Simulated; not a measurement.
# Sr2NCl: normal modes

Aim: for Sr2NCl, relax the cell and compute the harmonic modes.

Program: an electronic-structure code. Level of theory: DFT PBEsol, scalar-relativistic, plane waves, PAW. These are calculated values, not measurements.

### 1 The system as given

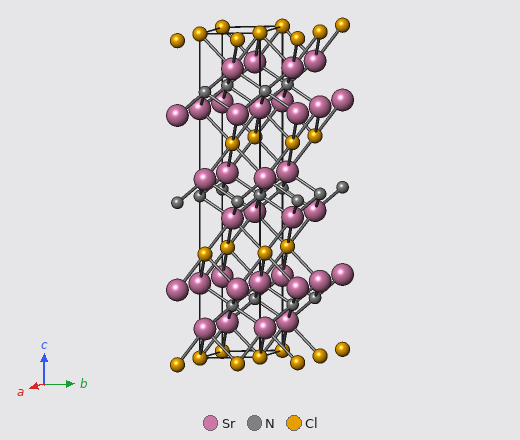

The starting structure, seen slightly off an axis (strontium pink, nitrogen grey, chlorine amber). 2×2×1 cells are drawn. Atoms on the faces are drawn again on the opposite ones. The cell drawn here is the conventional one.

Coordinates:

```
CELL_PARAMETERS angstrom
1.94430 1.12254 6.96590
-1.94430 1.12254 6.96590
0.00000 -2.24508 6.96590
ATOMIC_POSITIONS crystal
Sr 0.23080 0.23080 0.23080
Sr 0.76920 0.76920 0.76920
N 0.50000 0.50000 0.50000
Cl 0.00000 0.00000 0.00000
```

Source of the structure: the Crystallography Open Database.

### 2 Probe: one point at the start

Input file input.yaml:

```yaml
crystal:
  lattice:
    - [1.9442986176, 1.1225413302, 6.9659]
    - [-1.9442986176, 1.1225413302, 6.9659]
    - [0.0, -2.2450826605, 6.9659]
  atoms:
    - { symbol: Sr, position: [0.2308, 0.2308, 0.2308] }
    - { symbol: Sr, position: [0.7692, 0.7692, 0.7692] }
    - { symbol: "N", position: [0.5, 0.5, 0.5] }
    - { symbol: Cl, position: [0.0, 0.0, 0.0] }
basis:
  ecutwfc: 420
kpoints:
  mp_grid: { grid: [6, 6, 6] }
hamiltonian:
  xc: pbesol
scf:
  occupations: { method: gaussian, width: 0.1 }
output:
  forces: true
  stress: true
  eigenvalues: true
```

Command:

```bash
dft run input.yaml --threads 2 --pin off --max-ram 5120MiB --backend cpu --events-out ev --progress --plain --runs-dir out
```

What it wrote (excerpt; [...] marks lines left out):

```text
[...]
SCF converged after 7 iterations
Free energy (F): -8429.698960 eV
[...]
E sigma→0 (E₀):  -8429.698960 eV
Fermi energy:    8.405154 eV
[...]
--- Forces (eV/Å), atoms counted from 1 ---
  atom   1  Sr     0.00000000     0.00000000    -0.11994160
  atom   2  Sr     0.00000000    -0.00000000     0.11994160
  atom   3  N      0.00000000     0.00000000     0.00000000
  atom   4  Cl     0.00000000     0.00000000    -0.00000000
[...]
--- Stress (GPa, compression-positive) ---
       -1.436888       0.000000       0.000000
        0.000000      -1.436888      -0.000000
        0.000000      -0.000000      -0.758609
  P = ⅓ Tr σ = -1.2108 GPa (-12.108 kbar)
--- Band table (eV; the first three rows and the last of 32) ---
  k-point 0: bands = ["-26.2352", "-26.1405", "-9.4770", "-8.1340", "-8.1340", "-8.1209", "-8.0748", "-8.0382", "-8.0382", "-2.8281", "2.5149", "3.6837", "3.6837", "6.6165", "7.3438", "7.3438", "9.4758", "11.0148", "11.7930", "11.7930"]
[...]
```

Wall time 2.3 s (2 threads of Arm Neoverse V2, shared host); peak memory 0.36 GiB.

The probe gives pressure -1.2 GPa, largest force 0.12 eV/Å, gap on this mesh 1.78 eV. The gap decides the next run's mesh: 9×9×9 points and a smearing of 0.02 eV.

### 3 Relaxing cell and atoms

Changes to input.yaml since step 2:

```diff
@@ -13,3 +13,3 @@
 kpoints:
-  mp_grid: { grid: [6, 6, 6] }
+  mp_grid: { grid: [9, 9, 9] }
 hamiltonian:
@@ -17,3 +17,3 @@
 scf:
-  occupations: { method: gaussian, width: 0.1 }
+  occupations: { method: gaussian, width: 0.02 }
 output:
@@ -22 +22,6 @@
   eigenvalues: true
+relax:
+  adjacent_minimum: "off"
+  f_tol: 0.005
+  max_steps: 80
+  cell: { stress_tol: 0.05 }
```

Command:

```bash
dft run input.yaml --threads 2 --pin off --max-ram 5120MiB --backend cpu --events-out ev --progress --plain --runs-dir out
```

What it wrote:

```text
Warning: RAYON_NUM_THREADS=2 ignored (pool sized by the plan → 2); use --threads N
basis.fft_grid_basis auto: the FFT boxes are laid along the combinations [[1, 0, -1], [0, 1, -1], [0, 0, 1]] of the cell's own vectors, 3.889, 3.889 and 7.319 Å long. The dense box has 27×27×50 points. Along the cell's own vectors, as sized, it would have 50×50×50, 3.43 times as many. Of the 12 symmetry operations that the crystal satisfies within crystal.symmetry.tolerance (time reversal apart; of a slab, those that keep its plane) the dense box along the cell's own vectors carries 12, and the one as laid loses 8 of those. basis.fft_grid_basis: typed keeps the cell's own vectors: state it where this run's energies or levels are differenced outside the engine with another run's, or held beside a run that keeps those vectors.
Engine: dft, aarch64-unknown-linux-gnu
Pseudopotentials: kind: paw
Pseudopotential: Sr, paw, valence charge 10, recommended cutoff 420 eV (normal), Sr.paw
Pseudopotential: N, paw, valence charge 5, recommended cutoff 420 eV (normal), N.paw
Pseudopotential: Cl, paw, valence charge 7, recommended cutoff 420 eV (normal), Cl.paw
Functional definition: PBEsol
  exchange = pbesol_x
  correlation = pbesol_c
Crystal: 4 atoms, lattice volume = 91.221 Å³
Basis set: ecut = 420 eV, 1811 PW (Γ), FFT grids on a1−a3, a2−a3, a3, exchange–correlation on 54×54×100 points (8 copies of the dense FFT grid, shifted against one another)
Bands: 20, of which v1, the nominal top of the filled ones, is band 16 counted from 1 (15 counted from 0)
Symmetry: 12 space group operations
Space group: R-3m (ITA 166), of the structure as read, at distance tolerance 4.5e-5 Å
k-points: 85 of 729
Non-local potential: Sr, projectors of the file, l = 0: 3, l = 1: 2, l = 2: 2
Non-local potential: N, projectors of the file, l = 0: 2, l = 1: 2, l = 2: 1
Non-local potential: Cl, projectors of the file, l = 0: 2, l = 1: 2, l = 2: 2
PAW form: soft (Blöchl's): semilocal exchange-correlation on the pseudo side does not see the compensation charge
PAW frozen core: Sr, regenerated for the run's functional, and the local potential with it (the file was generated under x = pbe(κ = 0.804, μ = 0.2195149727645171), c = pbe(β = 0.06672455060314922))
PAW frozen core: N, regenerated for the run's functional, and the local potential with it (the file was generated under x = pbe(κ = 0.804, μ = 0.2195149727645171), c = pbe(β = 0.06672455060314922))
PAW frozen core: Cl, regenerated for the run's functional, and the local potential with it (the file was generated under x = pbe(κ = 0.804, μ = 0.2195149727645171), c = pbe(β = 0.06672455060314922))
PAW one-centre angular grid: Sr, 110 points (default); XC on 64 Gauss nodes
PAW one-centre angular grid: N, 110 points (default); XC on 64 Gauss nodes
PAW one-centre angular grid: Cl, 110 points (default); XC on 64 Gauss nodes
Initial density: superposition of atomic densities (neutral atoms: chi_scale 0, normalization atom), corrected by the library's trained network
Initial wavefunctions: pseudopotential atomic-orbital guess
Functional: x = pbesol(κ = 0.804, μ = 0.12345679012345678), c = pbesol(β = 0.046)
SCF iter   1: F=—  HF=-8429.716984 eV  |F-HF|=—  |Δ(HF+E_count)|=         —  Δρ=8.81e-3  dr2=9.80e-2  ethr=1.77e-3  ⟨swp⟩=10.0  Hψ=11288  notcnv=0
preconditioner: auto → Resta (q_TF=auto, 2.291 Å⁻¹)  ε∞=3.3  [insulator: Δε(μ)=1.667 eV  Ē_g=13.703 eV  σ=0.020 eV  W_gap=1.00  n_scr=22 (ndim 8)  ℏωp=20.6 eV  f_vac=0.002  D(μ)=0.00/eV (n_scr^D=0)  ε∞_Penn≈3.3]
SCF iter   2: F=—  HF=-8429.703728 eV  |F-HF|=—  |Δ(HF+E_count)|=   1.33e-2  Δρ=4.90e-3  dr2=2.55e-2  ethr=3.06e-4  ⟨swp⟩=2.8  Hψ=3445  notcnv=0
SCF iter   3: F=—  HF=-8429.699278 eV  |F-HF|=—  |Δ(HF+E_count)|=   4.45e-3  Δρ=1.06e-3  dr2=1.27e-3  ethr=7.98e-5  ⟨swp⟩=2.6  Hψ=2700  notcnv=0
SCF iter   4: F=—  HF=-8429.699200 eV  |F-HF|=—  |Δ(HF+E_count)|=   7.84e-5  Δρ=3.18e-4  dr2=8.33e-5  ethr=3.98e-6  ⟨swp⟩=2.7  Hψ=2873  notcnv=0
SCF iter   5: F=—  HF=-8429.699251 eV  |F-HF|=—  |Δ(HF+E_count)|=   5.14e-5  Δρ=6.21e-5  dr2=4.55e-6  ethr=2.60e-7  ⟨swp⟩=2.8  Hψ=2760  notcnv=0
SCF iter   6: F=—  HF=-8429.699254 eV  |F-HF|=—  |Δ(HF+E_count)|=   3.42e-6  Δρ=1.84e-5  dr2=2.68e-7  ethr=1.42e-8  ⟨swp⟩=2.0  Hψ=2231  notcnv=0
SCF iter   7: F=-8429.699255 eV  HF=-8429.699255 eV  |F-HF|=6.53e-9  |Δ(HF+E_count)|=   3.86e-7  Δρ=2.43e-6  dr2=7.12e-9  ethr=3.13e-10  ⟨swp⟩=7.0  Hψ=8909  notcnv=0
SCF 1 converged in 7 iterations: F = -8429.699255 eV  dr2 = 7.12e-9
relax step   1: F+E_penalty+E_count = -8429.69925480 eV  Δ(F+E_penalty+E_count) = +0.000e0 eV  max|allowed force component| = 1.191e-1 eV/Å  Δτ_max = 0.0000 Å  P = -1.211 GPa  Ω = 91.221 Å³  (7 SCF iters, dr2 threshold 1.00e-7 eV, accepted)
Crystal: 4 atoms, lattice volume = 87.745 Å³
Basis set: ecut = 420 eV, 1709 PW (Γ), FFT grids on a1−a3, a2−a3, a3, exchange–correlation on 54×54×100 points (8 copies of the dense FFT grid, shifted against one another)
Initial density: handed on by an earlier stage of this run
Initial wavefunctions: those handed on with the density
iter 1 solved again at ethr=4.90e-4 eV; its pass at ethr=3.10e-3 eV (dr2=1.57e-1 eV) is discarded
SCF iter   1: F=—  HF=-8429.711773 eV  |F-HF|=—  |Δ(HF+E_count)|=         —  Δρ=9.41e-3  dr2=1.58e-1  ethr=4.90e-4  ⟨swp⟩=1.0  Hψ=11911  notcnv=0
preconditioner: auto → Resta (q_TF=auto, 2.306 Å⁻¹)  ε∞=3.3  [insulator: Δε(μ)=2.143 eV  Ē_g=13.807 eV  σ=0.020 eV  W_gap=1.00  n_scr=22 (ndim 8)  ℏωp=21.0 eV  f_vac=0.000  D(μ)=0.00/eV (n_scr^D=0)  ε∞_Penn≈3.3]
SCF iter   2: F=—  HF=-8429.686090 eV  |F-HF|=—  |Δ(HF+E_count)|=   2.57e-2  Δρ=5.91e-3  dr2=3.15e-2  ethr=4.90e-4  ⟨swp⟩=3.0  Hψ=2837  notcnv=0
SCF iter   3: F=—  HF=-8429.679957 eV  |F-HF|=—  |Δ(HF+E_count)|=   6.13e-3  Δρ=1.35e-3  dr2=5.39e-3  ethr=9.84e-5  ⟨swp⟩=2.6  Hψ=3359  notcnv=0
SCF iter   4: F=—  HF=-8429.678291 eV  |F-HF|=—  |Δ(HF+E_count)|=   1.67e-3  Δρ=3.91e-4  dr2=2.86e-4  ethr=1.68e-5  ⟨swp⟩=3.0  Hψ=3356  notcnv=0
SCF iter   5: F=—  HF=-8429.678215 eV  |F-HF|=—  |Δ(HF+E_count)|=   7.59e-5  Δρ=9.24e-5  dr2=1.89e-5  ethr=8.94e-7  ⟨swp⟩=2.7  Hψ=3046  notcnv=0
SCF iter   6: F=—  HF=-8429.678211 eV  |F-HF|=—  |Δ(HF+E_count)|=   3.38e-6  Δρ=2.87e-5  dr2=9.58e-7  ethr=5.90e-8  ⟨swp⟩=2.4  Hψ=2904  notcnv=0
SCF iter   7: F=-8429.678212 eV  HF=-8429.678212 eV  |F-HF|=1.11e-9  |Δ(HF+E_count)|=   4.88e-7  Δρ=7.18e-6  dr2=7.32e-8  ethr=1.25e-9  ⟨swp⟩=7.8  Hψ=9209  notcnv=0
SCF 2 converged in 7 iterations: F = -8429.678212 eV  dr2 = 7.32e-8
relax step   2: F+E_penalty+E_count = -8429.67821190 eV  Δ(F+E_penalty+E_count) = +2.104e-2 eV  max|allowed force component| = 6.130e-1 eV/Å  Δτ_max = 0.0444 Å  P = +1.821 GPa  Ω = 87.745 Å³  energy of the carried Pulay correction = +2.387e-3 eV  (7 SCF iters, dr2 threshold 4.00e-7 eV, rejected (line search))
Crystal: 4 atoms, lattice volume = 89.653 Å³
Basis set: ecut = 420 eV, 1769 PW (Γ), FFT grids on a1−a3, a2−a3, a3, exchange–correlation on 54×54×100 points (8 copies of the dense FFT grid, shifted against one another)
iter 1 solved again at ethr=3.55e-4 eV; its pass at ethr=3.10e-3 eV (dr2=1.13e-1 eV) is discarded
SCF iter   1: F=—  HF=-8429.731394 eV  |F-HF|=—  |Δ(HF+E_count)|=         —  Δρ=8.12e-3  dr2=1.17e-1  ethr=3.55e-4  ⟨swp⟩=1.0  Hψ=11864  notcnv=0
preconditioner: auto → Resta (q_TF=auto, 2.298 Å⁻¹)  ε∞=3.3  [insulator: Δε(μ)=1.557 eV  Ē_g=13.728 eV  σ=0.020 eV  W_gap=1.00  n_scr=22 (ndim 8)  ℏωp=20.8 eV  f_vac=0.000  D(μ)=0.00/eV (n_scr^D=0)  ε∞_Penn≈3.3]
SCF iter   2: F=—  HF=-8429.714554 eV  |F-HF|=—  |Δ(HF+E_count)|=   1.68e-2  Δρ=5.41e-3  dr2=2.68e-2  ethr=3.55e-4  ⟨swp⟩=3.0  Hψ=2841  notcnv=0
SCF iter   3: F=—  HF=-8429.709341 eV  |F-HF|=—  |Δ(HF+E_count)|=   5.21e-3  Δρ=1.23e-3  dr2=3.16e-3  ethr=8.39e-5  ⟨swp⟩=2.7  Hψ=3377  notcnv=0
SCF iter   4: F=—  HF=-8429.708489 eV  |F-HF|=—  |Δ(HF+E_count)|=   8.52e-4  Δρ=3.22e-4  dr2=1.39e-4  ethr=9.89e-6  ⟨swp⟩=3.0  Hψ=3318  notcnv=0
SCF iter   5: F=—  HF=-8429.708457 eV  |F-HF|=—  |Δ(HF+E_count)|=   3.16e-5  Δρ=6.73e-5  dr2=7.84e-6  ethr=4.36e-7  ⟨swp⟩=2.7  Hψ=3002  notcnv=0
SCF iter   6: F=—  HF=-8429.708469 eV  |F-HF|=—  |Δ(HF+E_count)|=   1.16e-5  Δρ=2.17e-5  dr2=4.71e-7  ethr=2.45e-8  ⟨swp⟩=2.2  Hψ=2759  notcnv=0
SCF iter   7: F=—  HF=-8429.708469 eV  |F-HF|=—  |Δ(HF+E_count)|=   8.05e-8  Δρ=6.10e-6  dr2=4.04e-8  ethr=1.47e-9  ⟨swp⟩=2.1  Hψ=2794  notcnv=0
SCF iter   8: F=—  HF=-8429.708469 eV  |F-HF|=—  |Δ(HF+E_count)|=   2.23e-9  Δρ=1.26e-6  dr2=1.46e-9  ethr=1.26e-10  ⟨swp⟩=2.0  Hψ=2768  notcnv=0
SCF iter   9: F=—  HF=-8429.708469 eV  |F-HF|=—  |Δ(HF+E_count)|=   1.76e-9  Δρ=2.89e-7  dr2=1.13e-10  ethr=4.55e-12  ⟨swp⟩=2.3  Hψ=2942  notcnv=0
SCF iter  10: F=-8429.708469 eV  HF=-8429.708469 eV  |F-HF|=1.82e-12  |Δ(HF+E_count)|=  1.46e-11  Δρ=3.74e-8  dr2=1.46e-12  ethr=1.00e-12  ⟨swp⟩=5.4  Hψ=7160  notcnv=0
SCF 3 converged in 10 iterations: F = -8429.708469 eV  dr2 = 1.46e-12
relax step   3: F+E_penalty+E_count = -8429.70846869 eV  Δ(F+E_penalty+E_count) = -9.214e-3 eV  max|allowed force component| = 8.867e-2 eV/Å  Δτ_max = 0.0012 Å  P = -0.263 GPa  Ω = 89.653 Å³  energy of the carried Pulay correction = +1.065e-3 eV  (10 SCF iters, accepted)
Crystal: 4 atoms, lattice volume = 89.493 Å³
Basis set: ecut = 420 eV, 1733 PW (Γ), FFT grids on a1−a3, a2−a3, a3, exchange–correlation on 54×54×100 points (8 copies of the dense FFT grid, shifted against one another)
iter 1 solved again at ethr=6.92e-6 eV; its pass at ethr=3.10e-3 eV (dr2=2.21e-3 eV) is discarded
SCF iter   1: F=—  HF=-8429.710002 eV  |F-HF|=—  |Δ(HF+E_count)|=         —  Δρ=1.26e-3  dr2=2.28e-3  ethr=6.92e-6  ⟨swp⟩=3.3  Hψ=12793  notcnv=0
preconditioner: auto → Resta (q_TF=auto, 2.299 Å⁻¹)  ε∞=3.3  [insulator: Δε(μ)=1.872 eV  Ē_g=13.762 eV  σ=0.020 eV  W_gap=1.00  n_scr=22 (ndim 8)  ℏωp=20.8 eV  f_vac=0.000  D(μ)=0.00/eV (n_scr^D=0)  ε∞_Penn≈3.3]
SCF iter   2: F=—  HF=-8429.709693 eV  |F-HF|=—  |Δ(HF+E_count)|=   3.10e-4  Δρ=7.77e-4  dr2=5.28e-4  ethr=6.92e-6  ⟨swp⟩=2.1  Hψ=2571  notcnv=0
SCF iter   3: F=—  HF=-8429.709601 eV  |F-HF|=—  |Δ(HF+E_count)|=   9.19e-5  Δρ=2.65e-4  dr2=7.60e-5  ethr=1.65e-6  ⟨swp⟩=2.0  Hψ=2333  notcnv=0
SCF iter   4: F=—  HF=-8429.709611 eV  |F-HF|=—  |Δ(HF+E_count)|=   1.07e-5  Δρ=5.79e-5  dr2=2.66e-6  ethr=2.38e-7  ⟨swp⟩=2.1  Hψ=2804  notcnv=0
SCF iter   5: F=-8429.709613 eV  HF=-8429.709613 eV  |F-HF|=3.57e-8  |Δ(HF+E_count)|=   1.45e-6  Δρ=1.23e-5  dr2=2.19e-7  ethr=1.25e-9  ⟨swp⟩=7.6  Hψ=9815  notcnv=0
SCF 4 converged in 5 iterations: F = -8429.709613 eV  dr2 = 2.19e-7
relax step   4: F+E_penalty+E_count = -8429.70961284 eV  Δ(F+E_penalty+E_count) = -1.144e-3 eV  max|allowed force component| = 2.231e-2 eV/Å  Δτ_max = 0.0095 Å  P = -0.025 GPa  Ω = 89.493 Å³  energy of the carried Pulay correction = +1.175e-3 eV  (5 SCF iters, dr2 threshold 4.00e-7 eV, accepted)
Crystal: 4 atoms, lattice volume = 89.406 Å³
iter 1 solved again at ethr=9.71e-8 eV; its pass at ethr=3.10e-3 eV (dr2=3.11e-5 eV) is discarded
SCF iter   1: F=—  HF=-8429.709728 eV  |F-HF|=—  |Δ(HF+E_count)|=         —  Δρ=1.83e-4  dr2=3.64e-5  ethr=9.71e-8  ⟨swp⟩=3.4  Hψ=12484  notcnv=0
preconditioner: auto → Resta (q_TF=auto, 2.299 Å⁻¹)  ε∞=3.3  [insulator: Δε(μ)=1.828 eV  Ē_g=13.759 eV  σ=0.020 eV  W_gap=1.00  n_scr=22 (ndim 8)  ℏωp=20.8 eV  f_vac=0.000  D(μ)=0.00/eV (n_scr^D=0)  ε∞_Penn≈3.3]
SCF iter   2: F=—  HF=-8429.709732 eV  |F-HF|=—  |Δ(HF+E_count)|=   3.04e-6  Δρ=9.62e-5  dr2=9.35e-6  ethr=9.71e-8  ⟨swp⟩=2.0  Hψ=2286  notcnv=0
SCF iter   3: F=—  HF=-8429.709730 eV  |F-HF|=—  |Δ(HF+E_count)|=   1.39e-6  Δρ=5.90e-5  dr2=3.51e-6  ethr=2.92e-8  ⟨swp⟩=2.0  Hψ=2295  notcnv=0
SCF iter   4: F=—  HF=-8429.709730 eV  |F-HF|=—  |Δ(HF+E_count)|=   4.55e-7  Δρ=1.38e-5  dr2=2.90e-7  ethr=1.10e-8  ⟨swp⟩=2.2  Hψ=2386  notcnv=0
SCF iter   5: F=-8429.709730 eV  HF=-8429.709730 eV  |F-HF|=2.43e-9  |Δ(HF+E_count)|=   2.60e-8  Δρ=3.28e-6  dr2=1.48e-8  ethr=9.73e-11  ⟨swp⟩=3.8  Hψ=8089  notcnv=0
SCF 5 converged in 5 iterations: F = -8429.709730 eV  dr2 = 1.48e-8
relax step   5: F+E_penalty+E_count = -8429.70972972 eV  Δ(F+E_penalty+E_count) = -1.169e-4 eV  max|allowed force component| = 1.514e-4 eV/Å  Δτ_max = 0.0022 Å  P = -0.001 GPa  Ω = 89.406 Å³  energy of the carried Pulay correction = +1.235e-3 eV  (5 SCF iters, dr2 threshold 3.11e-8 eV, accepted)
Initial wavefunctions: pseudopotential atomic-orbital guess (no wavefunctions were taken with the density)
iter 1 solved again at ethr=5.79e-7 eV; its pass at ethr=3.10e-3 eV (dr2=1.85e-4 eV) is discarded
SCF iter   1: F=—  HF=-8429.708594 eV  |F-HF|=—  |Δ(HF+E_count)|=         —  Δρ=5.62e-5  dr2=4.86e-7  ethr=5.79e-7  ⟨swp⟩=3.1  Hψ=16108  notcnv=0
preconditioner: auto → Resta (q_TF=auto, 2.299 Å⁻¹)  ε∞=3.3  [insulator: Δε(μ)=1.830 eV  Ē_g=13.760 eV  σ=0.020 eV  W_gap=1.00  n_scr=22 (ndim 8)  ℏωp=20.8 eV  f_vac=0.000  D(μ)=0.00/eV (n_scr^D=0)  ε∞_Penn≈3.3]
SCF iter   2: F=—  HF=-8429.708603 eV  |F-HF|=—  |Δ(HF+E_count)|=   9.49e-6  Δρ=2.89e-5  dr2=2.52e-7  ethr=1.52e-9  ⟨swp⟩=3.1  Hψ=3605  notcnv=0
SCF iter   3: F=—  HF=-8429.708603 eV  |F-HF|=—  |Δ(HF+E_count)|=   1.96e-7  Δρ=1.50e-5  dr2=4.69e-8  ethr=7.87e-10  ⟨swp⟩=2.0  Hψ=2295  notcnv=0
SCF iter   4: F=—  HF=-8429.708603 eV  |F-HF|=—  |Δ(HF+E_count)|=   6.82e-8  Δρ=9.87e-7  dr2=7.48e-10  ethr=1.47e-10  ⟨swp⟩=2.0  Hψ=2295  notcnv=0
SCF iter   5: F=—  HF=-8429.708603 eV  |F-HF|=—  |Δ(HF+E_count)|=  6.55e-11  Δρ=3.85e-7  dr2=1.80e-10  ethr=2.34e-12  ⟨swp⟩=2.1  Hψ=2838  notcnv=0
SCF iter   6: F=-8429.708603 eV  HF=-8429.708603 eV  |F-HF|=1.09e-11  |Δ(HF+E_count)|=  9.46e-11  Δρ=1.34e-7  dr2=2.01e-11  ethr=1.00e-12  ⟨swp⟩=3.4  Hψ=7946  notcnv=0
SCF 6 converged in 6 iterations: F = -8429.708603 eV  dr2 = 2.01e-11
relax step   6: F+E_penalty+E_count = -8429.70860333 eV  Δ(F+E_penalty+E_count) = +1.126e-3 eV  max|allowed force component| = 4.082e-5 eV/Å  Δτ_max = 0.0000 Å  P = -0.019 GPa  Ω = 89.406 Å³  stress off target by 2.35e-2 GPa  SCF on the basis re-selected at this cell (its energy is not comparable with the rows above)  (6 SCF iters)
basis re-selected at this cell: Δ(F+E_penalty+E_count) = +1.126e-3 eV, ΔP = -0.019 GPa vs the last step (what re-selecting the basis moved, of the pressure what is left beyond the Pulay correction that the steps carried, after the strain that the cell walked since its last selection, with what the two solves' SCF thresholds leave and, on support functions, any second-order correction that the steps lacked; it is no measure of the basis error at this ecutwfc). This SCF's stress stands 2.35e-2 GPa from its target on what of the cell is left free (relax.cell.stress_tol is 5.00e-2 GPa) and its largest allowed force component is 4.08e-5 eV/Å (relax.f_tol is 5.00e-3 eV/Å): within both
SCF converged after 6 iterations
Free energy (F): -8429.708603 eV
Harris-Foulkes:  -8429.708603 eV  (|F-HF|=1.09e-11)
Internal energy: -8429.708603 eV  (E = F + TS)
E sigma→0 (E₀):  -8429.708603 eV
Fermi energy:    8.611001 eV
--- Per-component energies (eV) ---
  E_band       = -159.728932
  E_kinetic    = 782.866147
  E_local      = -1662.855772  (includes V_loc(G=0)·N_el)
  E_nonlocal   = 481.325265
  E_hartree    = 430.467620
  E_xc         = -510.971293
  E_vxc        = -523.324122  (∫ρ·V_xc dr)
  E_paw        = -6052.476088  (= ΣΔE_a)
  E_vpaw       = -98.675841  (= ΣTr[D̂ρ^β])
  E_aug_tail   = 0.000177  (compensation charges beyond the density's cutoff)
  E_ewald      = -1898.439884
  E_core_change = 0.375226  (= ΣΔE_core)
  E_smearing   = -0.000000  (= −TS)
  E_closure    = -0.000000  (closes the sum)
  Σ components = -8429.708603   (vs F -8429.708603, Δ=0.00e0)
--- Forces (eV/Å), atoms counted from 1 ---
  atom   1  Sr     0.00000000     0.00000000    -0.00004082
  atom   2  Sr     0.00000000    -0.00000000     0.00004082
  atom   3  N     -0.00000000     0.00000000    -0.00000000
  atom   4  Cl    -0.00000000     0.00000000     0.00000000
  max |Σ_I F_I| component: 4.63e-18 eV/Å
--- Stress (GPa, compression-positive) ---
       -0.023470       0.000000      -0.000000
        0.000000      -0.023470      -0.000000
       -0.000000      -0.000000      -0.010995
  P = ⅓ Tr σ = -0.0193 GPa (-0.193 kbar)
--- Band table (eV; the first three rows and the last of 85) ---
  k-point 0: bands = ["-25.9690", "-25.8664", "-9.2871", "-7.8561", "-7.8561", "-7.8450", "-7.8443", "-7.7577", "-7.7577", "-2.6222", "2.7070", "3.9489", "3.9489", "6.7559", "7.5154", "7.5154", "9.7718", "11.2376", "12.0583", "12.0583"]
  k-point 1: bands = ["-25.9609", "-25.8640", "-9.2252", "-8.1049", "-7.9696", "-7.8808", "-7.8017", "-7.7615", "-7.5748", "-2.6008", "2.7608", "3.7455", "3.9114", "6.8214", "7.2903", "7.5325", "10.2660", "11.4022", "11.7090", "12.3340"]
  k-point 2: bands = ["-25.9396", "-25.8586", "-9.0611", "-8.3889", "-8.1582", "-7.9367", "-7.8081", "-7.7770", "-7.4725", "-2.5469", "2.8626", "3.2560", "3.8173", "6.9736", "7.1172", "7.5753", "10.8580", "11.1170", "12.1669", "12.5410"]
  k-point 84: bands = ["-25.9585", "-25.8664", "-9.0285", "-8.5939", "-7.8997", "-7.8824", "-7.8139", "-7.7599", "-7.3141", "-2.6369", "2.8266", "3.7373", "3.9232", "6.4434", "7.3884", "7.4641", "10.8480", "11.6126", "11.8898", "12.4585"]
--- Relaxed structure (5 steps of the walk, 4 accepted, 1 SCFs on fresh bases) ---
  F+E_penalty+E_count = -8429.70860333 eV   max|allowed force component| = 4.082e-5 eV/Å   (the final SCF, on the basis selected at the relaxed cell)
  cell:  # Å, volume = 89.4059 Å³
    - [1.9237755011740507, 1.1106923034465603, 6.973754842677212]
    - [-1.9237755011740507, 1.1106923034465603, 6.973754842677212]
    - [1.2417505673190668e-34, -2.2213846069431753, 6.97375484266924]
  atoms:
    - { symbol: Sr, position: [0.23051064503450677, 0.23051064503450677, 0.2305106450345068] }
    - { symbol: Sr, position: [0.7694893549654932, 0.7694893549654932, 0.7694893549654934] }
    - { symbol: N, position: [0.4999999999999999, 0.4999999999999999, 0.5] }
    - { symbol: Cl, position: [-1.4645600062926892e-32, -1.4643536344436255e-32, 2.9275240422459576e-32] }
```

Run time: 23 s. Hardware: 2 threads of Arm Neoverse V2, shared host; peak memory 0.44 GiB.

Step by step:

| step | E - E(step 1) (eV/cell) | largest force component (eV/Å) | pressure (GPa) | volume (Å³) |
| --- | --- | --- | --- | --- |
| 1 | 0.0000 | 0.1191 | -1.21 | 91.22 |
| 2 | 0.0210 | 0.6130 | 1.82 | 87.74 |
| 3 | -0.0092 | 0.0887 | -0.26 | 89.65 |
| 4 | -0.0104 | 0.0223 | -0.02 | 89.49 |
| 5 | -0.0105 | 0.0002 | 0.00 | 89.41 |
| 6 | -0.0093 | 0.0000 | -0.02 | 89.41 |

Step 1 is the start. Step 6 repeats the geometry before it on a plane-wave basis chosen anew for that cell, so its energy need not be comparable with the rows above. Step 2 was tried and not accepted.

Lengths and angles in the start's conventional setting:

|  | before | after | change |
| --- | --- | --- | --- |
| a (Å) | 3.889 | 3.848 | -1.1 % |
| b (Å) | 3.889 | 3.848 | -1.1 % |
| c (Å) | 20.898 | 20.921 | +0.1 % |
| volume (Å³/atom) | 22.81 | 22.35 | -2.0 % |
| shortest distance (Å) | 2.615 | 2.592 | -0.9 % |
| space group (0.01 Å) | R-3m | R-3m | same |

The run keeps the 12 symmetry operations of the start, so it could not have lowered the symmetry.

(Continued in part 2 of 2.)
